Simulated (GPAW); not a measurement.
Computed O K edges (GPAW, LDA, full core hole (charged cell), supercells with 5.6 to 6.8 Å between holes, Gaussian full width 0.9 eV up to 4 eV, rising linearly to 3.5 eV at 25 eV, without spin-orbit coupling) of these absorbers are given in random order:
A. TiZnO3 (R-3): 1 Ti at 1.89 Å, 1 Zn at 2.05 Å, 1 Ti at 2.11 Å and 1 Zn at 2.26 Å (4-fold, site symmetry 1)
B. CsLiMoO4 (F-43m): 1 Mo at 1.76 Å and 1 Li at 1.87 Å (linear, site symmetry 3m)
C. La2O3 (P-3m1): 6 La at 2.72 Å (octahedral, site symmetry -3m)

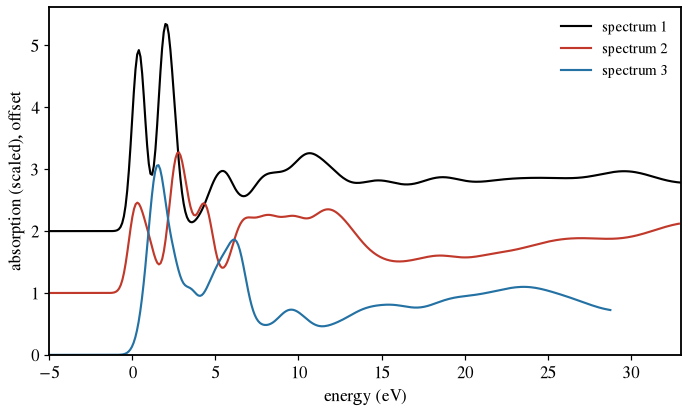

Energy from 525.7 eV of photon energy (total-energy differences plus the lowest empty eigenvalue of the charged cell, less 8.8 eV, the free-atom term for the hole's spin); mean of 1 over the first 20 eV. In the free atom LDA prices this hole about 4 eV below PBE, which is itself good to a few eV.

Q: Which spectrum belongs to which crystal?

Spectrum 1 is B (rising edge 525.4 eV, maxima 0.2 eV (2.93) and 1.8 eV (3.35) above its zero). Spectrum 2 is A (rising edge 525.4 eV, maxima 0.3 eV (1.46) and 2.8 eV (2.27) above its zero). Spectrum 3 is C (rising edge 526.2 eV, maxima 1.5 eV (3.07) and 6.0 eV (1.86) above its zero). After the best relative shift (up to 4 eV allowed) the most alike pair, CsLiMoO4 (F-43m) and TiZnO3 (R-3), differs by 47 % r.m.s., the least alike, La2O3 (P-3m1) and CsLiMoO4 (F-43m), by 51 %. Between 0 and 20 eV on the axis shown, these two part most near 0.4 eV, where CsLiMoO4 (F-43m) is higher by 2.3. The rising edges span 0.8 eV, lowest for CsLiMoO4 (F-43m).

 Lifetime broadening is put in by hand, and intensities beyond about 20 eV depend on it. Meshes are coarse enough for small ripples in TiZnO3 (R-3), CsLiMoO4 (F-43m) and La2O3 (P-3m1). Some cells keep the holes under 6.5 Å apart, so shapes are probably not fully converged. La2O3 (P-3m1) has several inequivalent sites of the absorber; only the listed one is shown, while a measurement adds them all. The structures are entries of the Materials Project (computed), used as given.

Wall times in the study that this comes from, which may hold more runs than are used here (GPAW, LDA, cutoff 500 eV), on shared hosts:

| run | formula | atoms | k-mesh | spectrum's k-mesh | empty bands | core hole | hardware | wall time |
| --- | --- | --- | --- | --- | --- | --- | --- | --- |
| SCF | La2O3 | 5 | 7×7×4 | – | – | – | 4 MPI ranks of Arm Neoverse N1 | 42 s |
| SCF | La2O3 | 15 | 3×3×3 | – | – | – | 4 MPI ranks of Arm Neoverse N1 | 5.5 min |
| core-level spectrum | La2O3 | 15 | 3×3×3 | 4×4×4 | 179 | FCH | 4 MPI ranks of Arm Neoverse N1 | 19 min |
| SCF | CsLiMoO4 | 7 | 5×5×5 | – | – | – | 4 MPI ranks of Intel Xeon Platinum 8488C (Sapphire Rapids) | 14 s |
| SCF | CsLiMoO4 | 7 | 4×4×4 | – | – | – | 4 MPI ranks of Intel Xeon Platinum 8488C (Sapphire Rapids) | 12 s |
| core-level spectrum | CsLiMoO4 | 7 | 4×4×4 | 5×5×5 | 96 | FCH | 4 MPI ranks of Intel Xeon Platinum 8488C (Sapphire Rapids) | 36 s |
| SCF | TiZnO3 | 10 | 5×5×5 | – | – | – | 4 MPI ranks of Intel Xeon 6975P-C (Granite Rapids) | 64 s |
| SCF | TiZnO3 | 30 | 3×2×2 | – | – | – | 4 MPI ranks of Intel Xeon 6975P-C (Granite Rapids) | 2.1 min |
| core-level spectrum | TiZnO3 | 30 | 3×2×2 | 3×3×2 | 223 | FCH | 4 MPI ranks of Intel Xeon 6975P-C (Granite Rapids) | 5.4 min |
| SCF | TiZnO3 | 10 | 3×3×3 | – | – | – | 4 MPI ranks of Intel Xeon 6975P-C (Granite Rapids) | 17 s |

[Hosts, paths, dates, database ids (printed as entryN), source tags and the programs' standing remarks are cut or masked in the printed files.]
